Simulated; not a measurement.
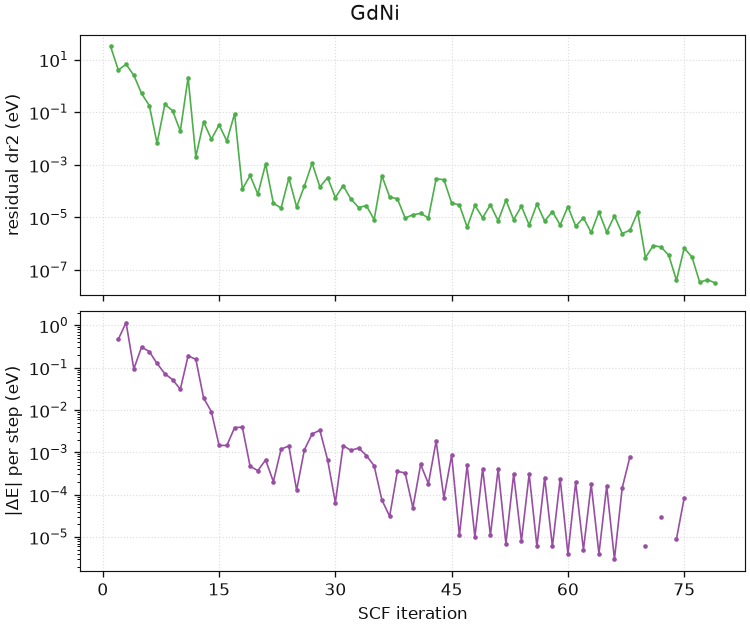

The plot shows the SCF iterations of a calculation: density residual dr2, step-to-step change of the Harris–Foulkes energy. Energy differences below 3 × 10⁻⁶ eV aren't drawn.

Program: an electronic-structure code.

```
crystal:
  lattice:
    - [1.882, -5.1645, 0.0]
    - [1.882, 5.1645, 0.0]
    - [0.0, 0.0, 4.242]
  atoms:
    - { symbol: Ni, position: [0.5705, 0.4295, 0.25], spin: 2.0, spin_axis: [0.405, -1.036, 1.662] }
    - { symbol: Ni, position: [0.4295, 0.5705, 0.75], spin: 2.0, spin_axis: [1.557, 0.04, -1.255] }
    - { symbol: Gd, position: [0.8598, 0.1402, 0.25], spin: 7.0, spin_axis: [1.502, 6.197, -2.888] }
    - { symbol: Gd, position: [0.1402, 0.8598, 0.75], spin: 7.0, spin_axis: [4.168, -4.966, -2.64] }
hamiltonian:
  xc: pbesol
  pseudopotentials: { kind: paw }
  noncollinear_xc: multicollinear
basis:
  ecutwfc: 420
kpoints:
  mp_grid: { grid: [5, 5, 5] }
scf:
  occupations: { method: gaussian, width: 0.1 }
  lower_state_search: "off"
  max_iter: 150
output:
  forces: true
  stress: true
magnetization:
  noncollinear: true
```

Run as:
```bash
dft run input.yaml --threads 4 --pin off --max-ram 9216MiB --backend cpu --events-out ev --progress --plain --runs-dir out
```

> Did the calculation converge?

It did not finish: the time limit cut it off after 79 iterations. The residual comes down slowly and unevenly, and has reached only 3 × 10⁻⁸ when the run stops. After iteration 41 the program gave up density mixing and went on by direct minimisation of the free energy. The program keeps the magnetisation out of the quasi-Newton mixer until iteration 9 and then restarts the mixer with it.

> What is the residual at the start and at the end?

It starts near 30 and ends near 3 × 10⁻⁸ eV.

Time and hardware: the run behind this (4 atoms in its input) was stopped at its time limit after 14 min of wall time on 4 threads of Arm Neoverse V2, with a peak memory of 2.2 GiB. The host was shared with other jobs. The program was a development build.
